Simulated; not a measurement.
Run report: ZrH$_{3}$S$_{3}$F, single-point calculation

The run: single-point calculation of ZrH$_{3}$S$_{3}$F. Method and program: RHF-CCSD(T), frozen core/def2-SVP.

The geometry comes from this level: PBE0-D4/def2-TZVP.

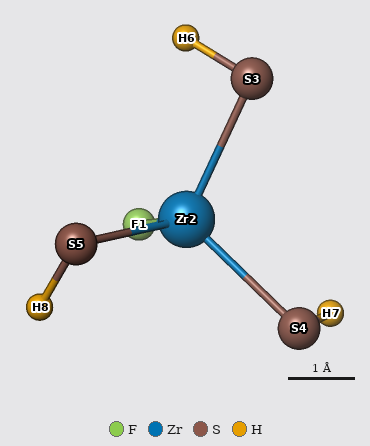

*The structure (ball-and-stick view, seen at a tilt; atoms are numbered from 1 in the order of the input). Sticks mark near contacts.*

Bond lengths as drawn: F–Zr 1.89 Å, H–S 1.35 Å and S–Zr 2.42 Å.

Results in brief:

```json
{"quantity": "outcome", "value": "converged"}
{"quantity": "total energy", "value": "−36490.0014 eV"}
{"quantity": "mean-field energy", "value": "−36465.4015 eV"}
{"quantity": "CCSD correlation", "value": "−23.7542 eV"}
{"quantity": "(T) correction", "value": "−0.8456 eV"}
{"quantity": "T1 diagnostic", "value": "0.019"}
{"quantity": "SCF solution under orbital rotations", "value": "stable"}
{"quantity": "hardware", "value": "4 threads of Arm Neoverse V1, 23 GiB of memory available, shared host"}
{"quantity": "wall time", "value": "11 s (CPU time 40 s)"}
{"quantity": "peak memory", "value": "0.59 GiB"}
```

The input:
```yaml
crystal:
  periodic: [false, false, false]
  atoms:
    - {symbol: F, position_ang: [-1.558568, 0.262657, 1.183412]}
    - {symbol: Zr, position_ang: [-0.064855, 0.010911, 0.048666]}
    - {symbol: S, position_ang: [2.027754, 0.220583, 1.255822]}
    - {symbol: S, position_ang: [-0.015061, 1.638526, -1.748142]}
    - {symbol: S, position_ang: [-0.076706, -2.185003, -0.979927]}
    - {symbol: H, position_ang: [1.505755, -0.452611, 2.302628]}
    - {symbol: H, position_ang: [-0.407332, 2.609151, -0.896378]}
    - {symbol: H, position_ang: [-1.410978, -2.104214, -1.166081]}
basis:
  gaussian: {orbitals: def2-SVP}
correlation: {method: ccsd_t}
```

Launched with:
```bash
dft run in.yaml --threads 4 --pin off --events-out ev --progress --plain --max-ram 10444MiB
```

Output:
```
Functional definition: HF
  name "HF"
  cite "Fock, Z. Phys. 61, 126 (1930) doi:10.1007/BF01340294"
  parent pbe
  exchange = exact_x
  correlation = 0
1095 factors; integrals over basis functions are off by at most 1.1e-3 eV
mean field evaluation 1: about -36461.1285 eV, gradient 3.9e1 eV
mean field evaluation 2: about -36461.2205 eV, gradient 3.9e1 eV
mean field evaluation 4: about -36465.3272 eV, gradient 3.2e0 eV
mean field evaluation 8: about -36465.4007 eV, gradient 3.0e-1 eV
mean field evaluation 16: about -36463.0479 eV, gradient 3.3e1 eV
mean field -36465.40151467 eV, -1340.0787885274 hartree, gradient 6.2e-6 eV, S^2 0.000000; 0 other end points of the search recorded, 0 dependent functions left out
16 core orbitals not correlated: weight in the atoms' cores, before any rotation towards them, 1.000 or more for the frozen orbitals, at most 0.000 for the correlated occupied ones
reference -36465.40151467 eV, -1340.0787885274 hartree; 20, 20 occupied and 78, 78 virtual orbitals, 1095 factors
second order -22.65478146 eV of doubles, -0.00000000 eV of singles
cycle   1  -22.90602100 eV  change   -2.5e-1 eV  update   1.7e-1
cycle   2  -23.55211906 eV  change   -6.5e-1 eV  update   7.0e-2
cycle   3  -23.76706908 eV  change   -2.1e-1 eV  update   3.4e-2
cycle   4  -23.76328304 eV  change    3.8e-3 eV  update   9.2e-3
cycle   5  -23.75438497 eV  change    8.9e-3 eV  update   3.9e-3
cycle   6  -23.75398677 eV  change    4.0e-4 eV  update   1.6e-3
cycle   7  -23.75399318 eV  change   -6.4e-6 eV  update   5.9e-4
cycle   8  -23.75402574 eV  change   -3.3e-5 eV  update   2.6e-4
cycle   9  -23.75419574 eV  change   -1.7e-4 eV  update   8.0e-5
cycle  10  -23.75421031 eV  change   -1.5e-5 eV  update   2.6e-5
```

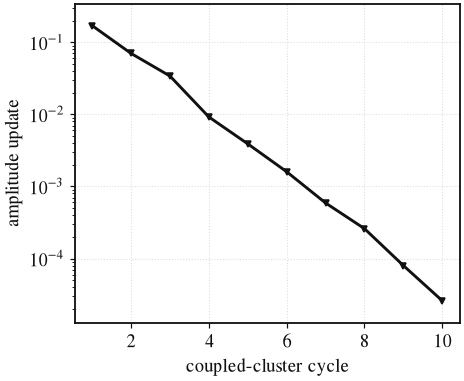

*Convergence of the coupled-cluster equations: amplitude update against the coupled-cluster cycle.*

The residual falls at every step.

```
perturbative correction -0.84562507 eV, -0.0310761480 hartree
Total energy: -36490.00135004 eV, -1340.9828158029 hartree
```
